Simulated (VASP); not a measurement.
# YIr₂Si₂: electron bands, by element

YIr₂Si₂, tetragonal, space group I4/mmm (No. 139); a = 4.071 Å and c = 9.920 Å. Calculated in VASP with the r²SCAN functional (7 × 7 × 7 k-points). The size of the dots shows how much of each state lies on each element, as shares of the weight projected on atoms.

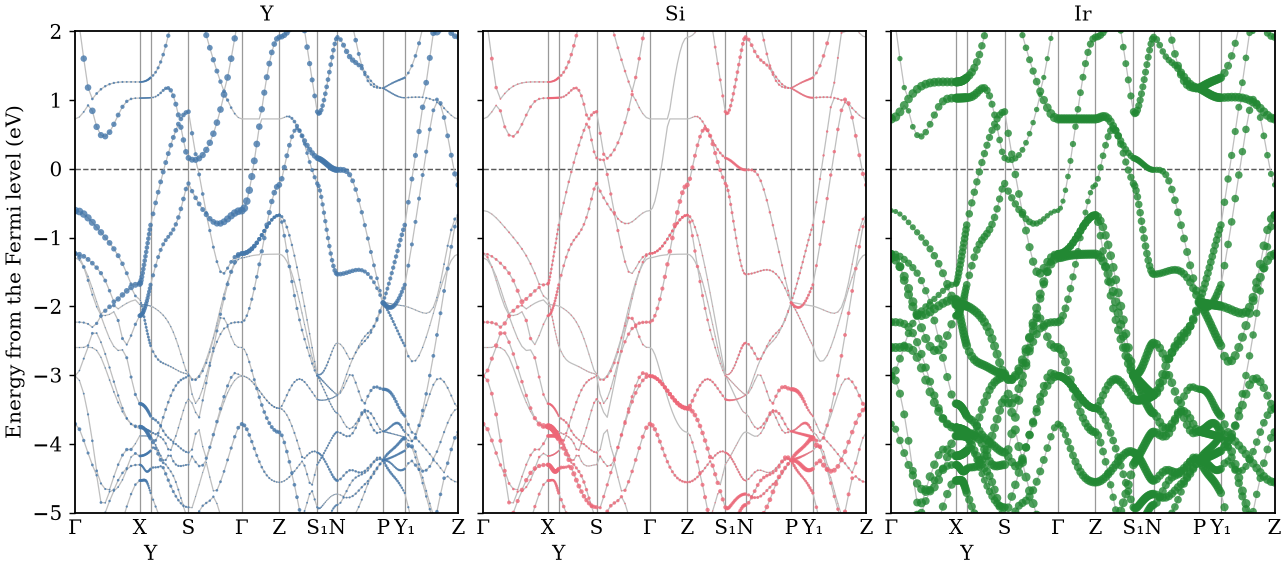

Within 0.3 eV of the Fermi level the states on these lines have 52 % of their weight on Ir, 35 % on Y and 12 % on Si. Spin–orbit coupling is left out; with Ir in the crystal it would split and shift some of these bands, gaps included.

The run (VASP, SCF and bands, r2SCAN, YSi2Ir2, 5 atoms, k-mesh 7×7×7, cutoff 400 eV) took 4.1 min on 4 MPI ranks of AMD EPYC 7R43 (Zen 3), shared host.
